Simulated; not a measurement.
# Collinear magnetic orders of CrSe2

Aim: find out whether CrSe2 carries moments, and which collinear order costs least.

Calculated with an electronic-structure code; PBE with U = 3.5 eV on Cr d; plane-wave spin-polarised DFT, collinear, PAW, self-consistent single point; PAW set soft_1.

## Step 1: Set-up

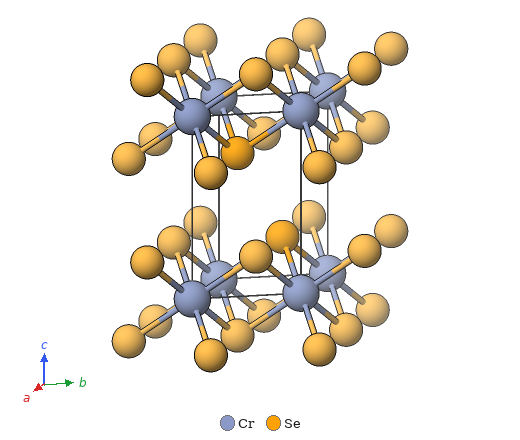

The cell as given, slightly off an axis (chromium light blue, selenium orange). Some periodic images of atoms are drawn too.

Coordinates:

```cif
data_structure
_symmetry_space_group_name_H-M 'P 1'
_symmetry_Int_Tables_number 1
_cell_length_a 3.5281
_cell_length_b 3.5281
_cell_length_c 5.7730
_cell_angle_alpha 90.000
_cell_angle_beta 90.000
_cell_angle_gamma 120.000
_cell_volume 62.23
loop_
_atom_site_label
_atom_site_type_symbol
_atom_site_fract_x
_atom_site_fract_y
_atom_site_fract_z
_atom_site_occupancy
Cr1 Cr 0.00000 0.00000 0.00000 1
Se2 Se 0.66667 0.33333 0.75285 1
Se3 Se 0.33333 0.66667 0.24715 1
```

## Step 2: Start 1: ferro +

The first start has every moment pointing the same way.

Contents of input.yaml:

```yaml
crystal:
  lattice:
    - [3.5280658036, 0.0, 0.0]
    - [-1.7640329018, 3.0553946121, 0.0]
    - [0.0, 0.0, 5.7730268628]
  atoms:
    - { symbol: Cr, position: [0.0, 0.0, 0.0], spin: 3.0 }
    - { symbol: Se, position: [0.66666667, 0.33333333, 0.75285101] }
    - { symbol: Se, position: [0.33333333, 0.66666667, 0.24714899] }
magnetization:
  spin_polarized: true
kpoints:
  mp_grid: { grid: [8, 8, 4] }
hamiltonian:
  xc: pbe
  hubbard:
    sites: [{ species: Cr, l: d, u_eff: 3.5 }]
    projectors: ortho-atomic
  pseudopotentials: { kind: paw, paw: { folder: soft_1 } }
scf:
  occupations: { method: fermi_dirac, width: 0.05 }
checkpoint:
  write: ground.run
  compress: false
  write_wavefunctions: false
  write_every: 100000
```

Launch:

```console
$ dft run input.yaml --threads 4 --pin off --max-ram 8192MiB --backend cpu --events-out ev --progress --plain --runs-dir out
```

Numbers of over 12 decimals in the logs are rounded to 6 here.

The program printed:

```text
Engine: dft, x86_64-unknown-linux-gnu
Pseudopotentials: kind: paw
Pseudopotential: Cr, paw, valence charge 14, recommended cutoff 420 eV (normal), soft_1/Cr.paw
Pseudopotential: Se, paw, valence charge 16, recommended cutoff 420 eV (normal), soft_1/Se.paw
Functional definition: PBE
  parameter kappa = 0.804
  parameter beta = 0.066725
  exchange = pbe_x(kappa = kappa, mu = beta*pi^2/3)
  correlation = pbe_c(beta = beta)
Crystal: 3 atoms, lattice volume = 62.231 Å³
Basis set: ecut = 420 eV, 1213 PW (Γ)
Bands: 30, of which v1, the nominal top of the filled ones, is band 23 counted from 1 (22 counted from 0)
Symmetry: 12 space group operations
Space group: P-3m1 (ITA 164), of the structure as read, at distance tolerance 4.0e-5 Å
Magnetic group: BNS 164.85 (UNI 1315), of the structure as read, at distance tolerance 4.0e-5 Å
k-points: 35 of 256
Non-local potential: Cr, projectors of the file, l = 0: 3, l = 1: 2, l = 2: 3, l = 3: 1
Non-local potential: Se, projectors of the file, l = 0: 2, l = 1: 2, l = 2: 3, l = 3: 1
PAW form: soft (Blöchl's): semilocal exchange-correlation on the pseudo side does not see the compensation charge
PAW one-centre angular grid: Cr, 590 points (default); XC on 64 Gauss nodes
PAW one-centre angular grid: Se, 590 points (default); XC on 64 Gauss nodes
Initial density: superposition of atomic densities (chi_scale 0.1, normalization cell, long waves kept (reshape's long-wave potential 0.06 eV rms))
Starting moments: Σ|m| = 3 μB on 1 of 3 sites
Initial wavefunctions: pseudopotential atomic-orbital guess
Functional: x = pbe(κ = 0.804, μ = 0.219515), c = pbe(β = 0.066725)
SCF iter   1: F=—  HF=-14314.663617 eV  |F-HF|=—  |Δ(HF+E_count)|=         —  Δρ=3.07e-2 (↑3.07e-2 ↓2.62e-2)  dr2=2.22e0  dr2_m=2.22e-1  M=2.647 μB ∫|m|=3.856 μB  β_m=1.00  ethr=3.10e-3  ⟨swp⟩=5.4  Hψ=7775  notcnv=0
preconditioner: auto → Kerker (q_TF=auto, 2.594 Å⁻¹)  [metal: Δε(μ)=0.102 eV  Ē_g=9.614 eV  σ=0.050 eV  W_gap=0.47  n_scr=22 (ndim 8)  ℏωp=20.0 eV  f_vac=0.020  D(μ)=1.04/eV (n_scr^D=2)]
spin=Collinear: Kerker preconditioning applied to the charge; magnetization (m = ρ↑ − ρ↓) channel mixes plain (no charge-response kernel on spin).
SCF iter   2: F=—  HF=-14314.997752 eV  |F-HF|=—  |Δ(HF+E_count)|=   3.34e-1  Δρ=1.72e-2 (↑1.72e-2 ↓1.63e-2)  dr2=1.36e0  dr2_m=1.07e-2  M=2.571 μB ∫|m|=4.141 μB  β_m=1.00  ethr=3.10e-3  ⟨swp⟩=2.0  Hψ=3024  notcnv=0  defer=120
SCF iter   3: F=—  HF=-14314.767257 eV  |F-HF|=—  |Δ(HF+E_count)|=   2.30e-1  Δρ=4.27e-3 (↑3.70e-3 ↓4.27e-3)  dr2=9.78e-2  dr2_m=1.78e-3  M=2.512 μB ∫|m|=4.233 μB  β_m=1.00  ethr=2.97e-3  ⟨swp⟩=2.4  Hψ=2941  notcnv=0  defer=120
SCF iter   4: F=—  HF=-14314.817417 eV  |F-HF|=—  |Δ(HF+E_count)|=   5.02e-2  Δρ=3.29e-3 (↑3.29e-3 ↓3.10e-3)  dr2=4.45e-2  dr2_m=4.32e-4  M=2.517 μB ∫|m|=4.260 μB  β_m=1.00  ethr=2.13e-4  ⟨swp⟩=2.3  Hψ=3171  notcnv=0  defer=122
SCF iter   5: F=—  HF=-14314.850536 eV  |F-HF|=—  |Δ(HF+E_count)|=   3.31e-2  Δρ=1.45e-3 (↑1.45e-3 ↓1.41e-3)  dr2=9.69e-3  dr2_m=1.08e-4  M=2.526 μB ∫|m|=4.246 μB  β_m=0.30  ethr=9.68e-5  ⟨swp⟩=2.9  Hψ=3873  notcnv=0  defer=124
Mixer restart at iter 5: flushing history
spin-set hold released at iteration 5 (site moments contracting): the magnetisation degrees of freedom join the quasi-Newton model from the next iteration; the mixer history was flushed
SCF iter   6: F=—  HF=-14314.872684 eV  |F-HF|=—  |Δ(HF+E_count)|=   2.21e-2  Δρ=1.56e-3 (↑1.56e-3 ↓1.22e-3)  dr2=6.86e-3  dr2_m=3.54e-4  M=2.531 μB ∫|m|=4.224 μB  β_m=0.65  ethr=2.11e-5  ⟨swp⟩=1.2  Hψ=2071  notcnv=0  defer=124
SCF iter   7: F=—  HF=-14314.905622 eV  |F-HF|=—  |Δ(HF+E_count)|=   3.29e-2  Δρ=1.29e-3 (↑1.10e-3 ↓1.29e-3)  dr2=3.26e-3  dr2_m=4.36e-4  M=2.555 μB ∫|m|=4.147 μB  β_m=0.68  ethr=1.49e-5  ⟨swp⟩=2.1  Hψ=3164  notcnv=0  defer=124
SCF iter   8: F=—  HF=-14314.907306 eV  |F-HF|=—  |Δ(HF+E_count)|=   1.68e-3  Δρ=2.07e-3 (↑2.07e-3 ↓5.03e-4)  dr2=2.22e-3  dr2_m=8.46e-4  M=2.553 μB ∫|m|=4.107 μB  β_m=0.84  ethr=7.09e-6  ⟨swp⟩=2.3  Hψ=3602  notcnv=0  defer=124
SCF iter   9: F=—  HF=-14314.908324 eV  |F-HF|=—  |Δ(HF+E_count)|=   1.02e-3  Δρ=4.58e-4 (↑4.14e-4 ↓4.58e-4)  dr2=4.70e-4  dr2_m=6.46e-5  M=2.560 μB ∫|m|=4.087 μB  β_m=0.73  ethr=4.83e-6  ⟨swp⟩=2.0  Hψ=3787  notcnv=0  defer=124
SCF iter  10: F=—  HF=-14314.908248 eV  |F-HF|=—  |Δ(HF+E_count)|=   7.54e-5  Δρ=2.07e-4 (↑1.73e-4 ↓2.07e-4)  dr2=2.02e-4  dr2_m=1.73e-6  M=2.563 μB ∫|m|=4.065 μB  β_m=0.85  ethr=1.02e-6  ⟨swp⟩=2.0  Hψ=3572  notcnv=0  defer=124
SCF iter  11: F=—  HF=-14314.908249 eV  |F-HF|=—  |Δ(HF+E_count)|=   8.51e-7  Δρ=1.09e-4 (↑1.09e-4 ↓3.72e-5)  dr2=2.98e-5  dr2_m=1.13e-6  M=2.563 μB ∫|m|=4.057 μB  β_m=0.88  ethr=4.38e-7  ⟨swp⟩=2.1  Hψ=2593  notcnv=0  defer=124
SCF iter  12: F=—  HF=-14314.908248 eV  |F-HF|=—  |Δ(HF+E_count)|=   9.09e-7  Δρ=2.53e-5 (↑2.31e-5 ↓2.53e-5)  dr2=1.98e-6  dr2_m=2.20e-7  M=2.562 μB ∫|m|=4.056 μB  β_m=0.94  ethr=6.49e-8  ⟨swp⟩=1.9  Hψ=2258  notcnv=0  defer=124
SCF iter  13: F=—  HF=-14314.908249 eV  |F-HF|=—  |Δ(HF+E_count)|=   1.01e-6  Δρ=3.51e-5 (↑3.51e-5 ↓9.20e-6)  dr2=1.60e-6  dr2_m=1.04e-7  M=2.562 μB ∫|m|=4.057 μB  β_m=0.97  ethr=4.30e-9  ⟨swp⟩=2.0  Hψ=2491  notcnv=0  defer=124
iter 14 met the thresholds in force, and the SCF goes on: an eigenvalue changes by 0.63 meV, over its tolerance of 0.50 meV (output.eigenvalues, Limitations)
SCF iter  14: F=-14314.908249 eV  HF=-14314.908249 eV  |F-HF|=9.41e-9  |Δ(HF+E_count)|=   7.25e-8  Δρ=2.44e-6 (↑2.42e-6 ↓2.44e-6)  dr2=1.95e-8  dr2_m=2.92e-10  M=2.562 μB ∫|m|=4.057 μB  β_m=0.98  ethr=2.17e-10  ⟨swp⟩=1.7  Hψ=5130  notcnv=0
SCF iter  15: F=-14314.908249 eV  HF=-14314.908249 eV  |F-HF|=1.11e-9  |Δ(HF+E_count)|=   3.31e-9  Δρ=9.56e-7 (↑9.56e-7 ↓6.18e-7)  dr2=2.03e-9  dr2_m=4.04e-11  M=2.562 μB ∫|m|=4.057 μB  ethr=4.24e-11  ⟨swp⟩=1.0  Hψ=4806  notcnv=0
SCF 1 converged in 15 iterations: F = -14314.908249 eV  dr2 = 2.03e-9
  greatest PAW one-centre occupation: 1.000 electrons in one spin orbital (limit 2), on the Cr atom at site 0 (counted from 0), in its partial waves of l = 0
SCF converged after 15 iterations
an eigenvalue changed by more than its tolerance at an iteration that met the thresholds in force, so the SCF went on 1 time: the last check found none over its tolerance
Magnetization: 2.5623 μB (24.2811 up, 21.7189 down)
Absolute magnetization: 4.0410 μB (∫|ρ↑−ρ↓|, with the PAW one-centre terms)
Spin contamination: 0.4817 ħ² per cell (⟨S²⟩ above its minimum at these occupations)
Per-site moments (μB) at R_I (Å): [(2.965081, 1.025860), (-0.260989, 1.025860), (-0.260989, 1.025860)]
Free energy (F): -14314.908249 eV
Harris-Foulkes:  -14314.908249 eV  (|F-HF|=1.11e-9)
Internal energy: -14314.899388 eV  (E = F + TS)
E sigma→0 (E₀):  -14314.903819 eV
Entropy (-TS):   -0.008861 eV (-2.954 meV/atom)
Fermi energy:    9.024745 eV
--- Per-component energies (eV) ---
  E_band       = -999.314571
  E_kinetic    = 522.800076
  E_local      = -7020.750514  (includes V_loc(G=0)·N_el)
  E_nonlocal   = -660.699802
  E_hartree    = 3571.599714
  E_xc         = -285.153301
  E_vxc        = -326.919276  (∫ρ·V_xc dr)
  E_hubbard    = 2.062743  (on-site DFT+U / exact-exchange correction)
  E_vhub       = -4.420517  (the Hubbard potential's part of the band-sum identity)
  E_paw        = -5483.140782  (= ΣΔE_a)
  E_vpaw       = -652.524972  (= ΣTr[D̂ρ^β])
  E_aug_tail   = 0.000069  (compensation charges beyond the density's cutoff)
  E_ewald      = -4961.617592
  E_smearing   = -0.008861  (= −TS)
  E_closure    = 0.000000  (closes the sum)
  Σ components = -14314.908249   (vs F -14314.908249, Δ=0.00e0)
Occupation matrices written to <dir>
```

Run time: 2 s. Hardware: 4 threads of AMD EPYC 9R45, shared host; peak memory 0.49 GiB.

The column dr2 measures how far the density is from self-consistency, as an energy; F and HF (Harris–Foulkes) agree once it is small.

Site moment by atom:

```csv
atom,site moment (μB)
Cr1,2.97
Se2,-0.26
Se3,-0.26
```

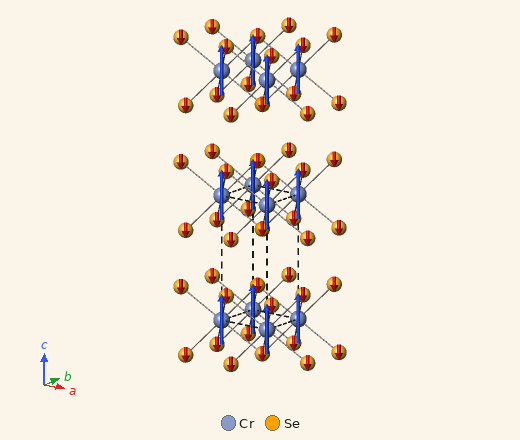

Site moment as arrows, the longest 2.97 μB. Up and down stand for the sign. Arrows give size and sign along the axis of quantisation, drawn up and down the page. Each arrow also spans its atom, so small moments look longer than they are. The two directions have two colours. 1×1×2 cells are drawn. Some periodic images of atoms are drawn too.

The run ends ferromagnetic, with moments up to 2.97 μB.

## Step 3: Run 2 (antiferro q=(0,0,1/2) +−)

Wavevectors q are in fractions of the reciprocal vectors of the first cell as typed.

Now an order with opposed moments, at the same cutoff and smearing.

The shells start from the occupation matrices of the lowest run so far, in the hope that the orders share one orbital state.

The cell is doubled to 6 atoms to hold this order.

Contents of input.yaml:

```yaml
crystal:
  lattice:
    - [3.5280658036, 0.0, 0.0]
    - [-1.7640329018, 3.0553946121, 0.0]
    - [0.0, 0.0, 11.5460537256]
  atoms:
    - { symbol: Cr, position: [0.0, 0.0, 0.0], spin: 3.0 }
    - { symbol: Cr, position: [0.0, 0.0, 0.5], spin: -3.0 }
    - { symbol: Se, position: [0.66666667, 0.33333333, 0.376425505] }
    - { symbol: Se, position: [0.66666667, 0.33333333, 0.876425505] }
    - { symbol: Se, position: [0.33333333, 0.66666667, 0.123574495] }
    - { symbol: Se, position: [0.33333333, 0.66666667, 0.623574495] }
magnetization:
  spin_polarized: true
kpoints:
  mp_grid: { grid: [8, 8, 2] }
hamiltonian:
  xc: pbe
  hubbard:
    occupation_matrices:
      a0_more:
        matrix:
          - [0.9673, 0.0, 0.0, 0.0, 0.0]
          - [0.0, 0.7149, 0.0, 0.0, -0.1679]
          - [0.0, 0.0, 0.7149, -0.1679, 0.0]
          - [0.0, 0.0, -0.1679, 0.853, 0.0]
          - [0.0, -0.1679, 0.0, 0.0, 0.853]
      a0_less:
        matrix:
          - [0.0668, 0.0, 0.0, 0.0, 0.0]
          - [0.0, 0.2146, 0.0, 0.0, 0.1026]
          - [0.0, 0.0, 0.2146, 0.1026, 0.0]
          - [0.0, 0.0, 0.1026, 0.1422, 0.0]
          - [0.0, 0.1026, 0.0, 0.0, 0.1422]
    sites:
      - { site: 0, l: d, u_eff: 3.5, starting_ns: [{ spin: up, occupation_matrix: a0_more }, { spin: down, occupation_matrix: a0_less }] }
      - { site: 1, l: d, u_eff: 3.5, starting_ns: [{ spin: up, occupation_matrix: a0_less }, { spin: down, occupation_matrix: a0_more }] }
    projectors: ortho-atomic
  pseudopotentials: { kind: paw, paw: { folder: soft_1 } }
scf:
  occupations: { method: fermi_dirac, width: 0.05 }
  lower_state_search: "off"
checkpoint:
  write: ground.run
  compress: false
  write_wavefunctions: false
  write_every: 100000
output:
  write_density: true
  write_potential: true
  elf: true
  volumetric_format: npy
```

The program printed:

```text
[...]
Crystal: 6 atoms, lattice volume = 124.462 Å³
Basis set: ecut = 420 eV, 2409 PW (Γ)
Bands: 59, of which v1, the nominal top of the filled ones, is band 46 counted from 1 (45 counted from 0)
Symmetry: 12 space group operations
[...]
k-points: 20 of 128
[...]
Starting moments: Σ|m| = 6 μB on 2 of 6 sites
Starting magnetic order: antiferromagnet; a translation exchanges its spin sublattices: spin-degenerate at every k-point
[...]
SCF iter   1: F=—  HF=-28629.849350 eV  |F-HF|=—  |Δ(HF+E_count)|=         —  Δρ=2.96e-2 (↑2.96e-2 ↓2.96e-2)  dr2=4.05e0  dr2_m=4.91e-1  M=0.000 μB ∫|m|=7.428 μB  β_m=1.00  ethr=3.10e-3  ⟨swp⟩=5.3  Hψ=3808  notcnv=0  defer=20
[...]
spin=Collinear: Resta preconditioning applied to the charge; magnetization (m = ρ↑ − ρ↓) channel mixes plain (no charge-response kernel on spin).
SCF iter   2: F=—  HF=-28630.156541 eV  |F-HF|=—  |Δ(HF+E_count)|=   3.07e-1  Δρ=1.65e-2 (↑1.65e-2 ↓1.65e-2)  dr2=1.84e0  dr2_m=1.59e-2  M=0.000 μB ∫|m|=7.930 μB  β_m=1.00  ethr=3.10e-3  ⟨swp⟩=2.0  Hψ=1517  notcnv=0  defer=106
[...]
SCF iter  14: F=-28629.817102 eV  HF=-28629.817102 eV  |F-HF|=8.00e-9  |Δ(HF+E_count)|=   1.52e-8  Δρ=1.99e-6 (↑1.99e-6 ↓1.99e-6)  dr2=1.24e-8  dr2_m=1.97e-9  M=0.000 μB ∫|m|=8.216 μB  ethr=1.09e-10  ⟨swp⟩=2.2  Hψ=2225  notcnv=0
SCF 1 converged in 14 iterations: F = -28629.817102 eV  dr2 = 1.24e-8
[...]
SCF converged after 14 iterations
Magnetization: 0.0000 μB (46.0000 up, 46.0000 down)
Absolute magnetization: 8.1855 μB (∫|ρ↑−ρ↓|, with the PAW one-centre terms)
[...]
Per-site moments (μB) at R_I (Å): [(3.004034, 1.025860), (-3.004034, 1.025860), (0.256003, 1.025860), (-0.256003, 1.025860), (-0.256003, 1.025860), (0.256003, 1.025860)]
Free energy (F): -28629.817102 eV
[...]
Internal energy: -28629.798946 eV  (E = F + TS)
E sigma→0 (E₀):  -28629.808024 eV
Entropy (-TS):   -0.018156 eV (-3.026 meV/atom)
Fermi energy:    9.121733 eV
[...]
--- Specified on-site occupations, and those of the state reported ---
  electrons in the specified blocks: 9.7670 specified, 9.7587 found
  site 1 (l=d) ↑: largest change of an orbital's occupation 0.0094; electrons 0.7804 specified, 0.7567 found; spectral distance 0.0135
  site 0 (l=d) ↓: largest change of an orbital's occupation 0.0094; electrons 0.7804 specified, 0.7567 found; spectral distance 0.0135
[...]
--- Band table (eV; the first three rows and the last of 40) ---
  k-point 0 ↑: bands = [... 42 lower, 9.6701, 9.6701, 10.0692, 10.0692, 10.0965, 12.1609, 12.1609, 12.4750, ... 9 higher]
  k-point 1 ↑: bands = [... 42 lower, 9.1256, 9.6985, 9.6985, 10.0344, 10.0344, 12.1889, 12.1889, 12.4625, ... 9 higher]
  k-point 2 ↑: bands = [... 42 lower, 8.6793, 9.3341, 9.5128, 9.9040, 9.9552, 11.4600, 12.0344, 12.4410, ... 9 higher]
  k-point 19 ↓: bands = [... 42 lower, 7.2063, 7.3138, 7.5830, 8.1556, 8.5232, 10.9827, 11.3139, 12.9526, ... 9 higher]
Occupation matrices written to <dir>
```

Run time: 1.4 s. Hardware: 4 threads; peak memory 0.68 GiB.

Site moment by atom:

```
atom  site moment (μB)
 Cr1              3.00
 Cr2             -3.00
 Se3              0.26
 Se4             -0.26
 Se5             -0.26
 Se6              0.26
```

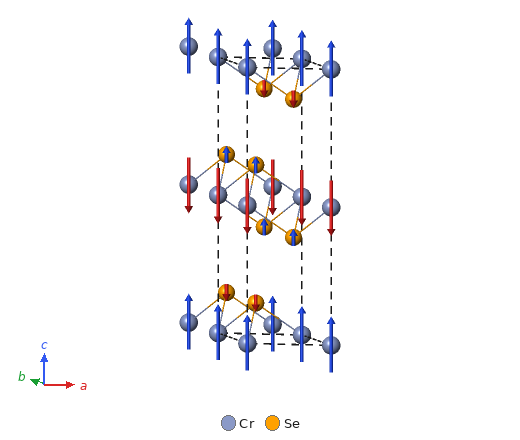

Site moment as arrows, the longest 3.00 μB. Up and down stand for the sign. Arrows give size and sign along the axis of quantisation, drawn up and down the page. Each arrow also spans its atom, so small moments look longer than they are. The two directions have two colours. Bonds to atoms that aren't drawn are left out. 1×2×1 cells are drawn. Some periodic images of atoms are drawn too.

The run ends antiferromagnetic, with moments up to 3.00 μB, 0.101 meV an atom below the first run in free energy.

## Step 4: Start 3: antiferro q=(0,1/2,0) +−

The density is converged from the given moments; the state reached depends on that start.

The shells start from the occupation matrices of the lowest run so far, in the hope that the orders share one orbital state.

The cell is doubled to 6 atoms to hold this order.

This run holds the same structure in another cell (b 3.528 → 7.056 Å, c 11.546 → 5.773 Å).

Contents of input.yaml:

```yaml
crystal:
  lattice:
    - [3.5280658036, 0.0, 0.0]
    - [-3.5280658036, 6.1107892242, 0.0]
    - [0.0, 0.0, 5.7730268628]
  atoms:
    - { symbol: Cr, position: [0.0, 0.0, 0.0], spin: 3.0 }
    - { symbol: Cr, position: [0.0, 0.5, 0.0], spin: -3.0 }
    - { symbol: Se, position: [0.66666667, 0.166666665, 0.75285101] }
    - { symbol: Se, position: [0.66666667, 0.666666665, 0.75285101] }
    - { symbol: Se, position: [0.33333333, 0.333333335, 0.24714899] }
    - { symbol: Se, position: [0.33333333, 0.833333335, 0.24714899] }
magnetization:
  spin_polarized: true
kpoints:
  mp_grid: { grid: [8, 4, 4] }
hamiltonian:
  xc: pbe
  hubbard:
    occupation_matrices:
      a0_more:
        matrix:
          - [0.9695, 0.0, 0.0, 0.0, 0.0]
          - [0.0, 0.7216, 0.0, 0.0, -0.1637]
          - [0.0, 0.0, 0.7216, -0.1637, 0.0]
          - [0.0, 0.0, -0.1637, 0.8549, 0.0]
          - [0.0, -0.1637, 0.0, 0.0, 0.8549]
      a0_less:
        matrix:
          - [0.0641, 0.0, 0.0, 0.0, 0.0]
          - [0.0, 0.2091, 0.0, 0.0, 0.0984]
          - [0.0, 0.0, 0.2091, 0.0984, 0.0]
          - [0.0, 0.0, 0.0984, 0.1373, 0.0]
          - [0.0, 0.0984, 0.0, 0.0, 0.1373]
    sites:
      - { site: 0, l: d, u_eff: 3.5, starting_ns: [{ spin: up, occupation_matrix: a0_more }, { spin: down, occupation_matrix: a0_less }] }
      - { site: 1, l: d, u_eff: 3.5, starting_ns: [{ spin: up, occupation_matrix: a0_less }, { spin: down, occupation_matrix: a0_more }] }
    projectors: ortho-atomic
  pseudopotentials: { kind: paw, paw: { folder: soft_1 } }
scf:
  occupations: { method: fermi_dirac, width: 0.05 }
  lower_state_search: "off"
checkpoint:
  write: ground.run
  compress: false
  write_wavefunctions: false
  write_every: 100000
```

The program printed:

```text
[...]
Crystal: 6 atoms, lattice volume = 124.462 Å³
Basis set: ecut = 420 eV, 2457 PW (Γ)
Bands: 59, of which v1, the nominal top of the filled ones, is band 46 counted from 1 (45 counted from 0)
Symmetry: 4 space group operations
[...]
k-points: 46 of 128
[...]
Starting moments: Σ|m| = 6 μB on 2 of 6 sites
[...]
Free energy (F): -28629.635260 eV
[...]
Internal energy: -28629.604981 eV  (E = F + TS)
E sigma→0 (E₀):  -28629.620121 eV
Entropy (-TS):   -0.030279 eV (-5.047 meV/atom)
Fermi energy:    9.095080 eV
[...]
--- Specified on-site occupations, and those of the state reported ---
  electrons in the specified blocks: 9.7588 specified, 9.7557 found
[...]
Occupation matrices written to <dir>
[key lines of the parts left out:]
SCF converged after 21 iterations
Magnetization: 0.0000 μB (46.0000 up, 46.0000 down)
```

The job ended after 3.5 s (4 threads; peak memory 0.89 GiB; 13 s of CPU time).

(Part 1 of 2 ends here.)

[Logs and program files are shortened in this print: banners, set-up blocks, solver, clock and traceback lines can be left out without a mark of their own.]

[Logs are printed without paths, hosts, clocks, repeated set-up lines and the standing remarks that a program may print on its own settings, such as how far it seeks lower states.]

[Hosts, paths, dates, database ids (printed as entryN), source tags and the programs' standing remarks are cut or masked in the printed files.]

[Where a cell is said to come from a database of computed structures, the database is the Materials Project.]
